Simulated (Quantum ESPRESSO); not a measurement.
# Lattice vibrations of Re along high-symmetry lines

Re in the cubic space group Fm3̄m; a = 3.858 Å. The phonons were computed with LDA in Quantum ESPRESSO by density-functional perturbation theory on 4 × 4 × 4 wavevectors (a plane-wave cutoff of 1075 eV and 16 × 16 × 16 k-points), at the computed lattice constants. The density of states beside it is slightly smoothed.

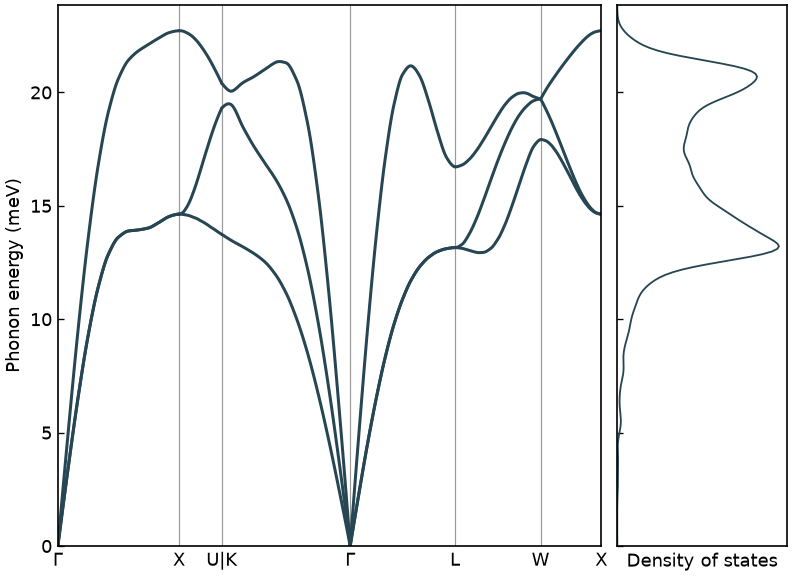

**How many atoms does the primitive cell hold, judging by the number of branches?** One: there are 3 branches, three for each atom.

**What is the highest frequency on the path, in meV and in cm⁻¹?** 22.7 meV, which is 183 cm⁻¹.

**Which of the acoustic branches coincide along a line from Γ?** Along Γ–X, for example, the two lowest branches coincide: they are the transverse acoustic pair, which reaches 14.6 meV at X.

**What do the slopes of the acoustic branches at Γ tell?** The slopes of the acoustic branches next to Γ give speeds of sound towards X of 3.8 km/s for the two transverse waves and 5.5 km/s for the longitudinal one.

Re normally takes another structure (P6₃/mmc).

The underlying crystal structure is not the ambient form of Re, or its cell was measured under non-ambient conditions.

Measured cost of this study's runs, whether or not they are used above (LDA, Re, 1 atom, k-mesh 16×16×16, cutoff 79 Ry), on shared hosts:

| program | run | q-mesh | hardware | wall time |
| --- | --- | --- | --- | --- |
| Quantum ESPRESSO's pw.x | SCF | – | 4 MPI ranks of Intel Xeon Platinum 8375C at 2.90GHz (Ice Lake) | 6.2 s |
| Quantum ESPRESSO's ph.x | phonons by linear response | 4×4×4 | 4 MPI ranks of Intel Xeon Platinum 8375C at 2.90GHz (Ice Lake) | 35 min |
| Quantum ESPRESSO's matdyn.x | phonon dispersion | 4×4×4 | 1 thread of Intel Xeon Platinum 8375C at 2.90GHz (Ice Lake) | 0.57 s |

Each time is that of one step. Some steps read the files of earlier runs, which need not all be listed here.

[This study's Quantum ESPRESSO runs used version 7.5.]
